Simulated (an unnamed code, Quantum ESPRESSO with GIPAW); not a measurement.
# Second-order quadrupolar lines: ¹⁷O in YHO₂

YHO₂ (space group P2₁/m, No. 11). Shieldings were computed by the GIPAW method with PBEsol in Quantum ESPRESSO, after the atoms had been relaxed in the given cell. The field gradients at the nuclei come from a PBEsol calculation by the unnamed code on the same atoms. ¹⁷O has spin 5/2. Drawn is its central transition under fast spinning, to second order in the quadrupolar coupling, with 9.8 ppm of broadening; dotted lines mark the isotropic shifts.

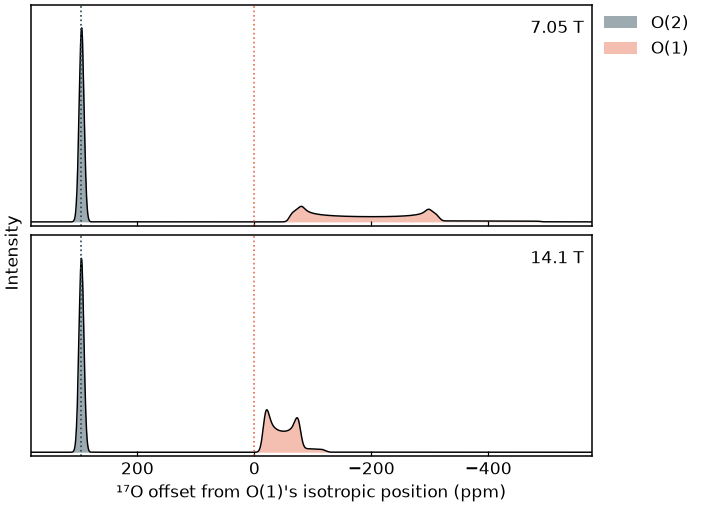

| site | neighbours | atoms in the computed cell | offset (ppm) | C_Q (MHz) | η |
| --- | --- | --- | --- | --- | --- |
| O(2) | four Y at 2.26 to 2.31 Å | 2 | 295.8 | 0.31 | 0.78 |
| O(1) | the oxygen of a hydroxyl group | 2 | 0.0 | 7.36 | 0.07 |

The steps and horns of the line aren't separate sites; they belong to crystallites turned differently against the field. The second-order effect pulls the line to the right of its isotropic position, the centre of gravity of O(1) by 196.3 ppm at 7.05 T and by 49.1 ppm at 14.1 T. In ppm it falls with the square of the field, so the line also narrows by the same factor, 4.0. O(1) has the larger coupling and therefore the broader line of the two. The structure is taken as given: this run doesn't tell whether it is the form that the compound takes at room conditions.

Measured cost of this study's runs, whether or not they are used above (PBEsol, YHO2, 8 atoms, k-mesh 5×5×3), on shared hosts:

| program | run | cutoff | hardware | wall time |
| --- | --- | --- | --- | --- |
| unnamed code | SCF and fields at the nuclei | 420 eV | 4 threads of Arm Neoverse V2 | 0.77 s |

Each time is that of one step. Some steps read the files of earlier runs, which need not all be listed here.

[This study's Quantum ESPRESSO runs used a patched development version (8.0dev).]
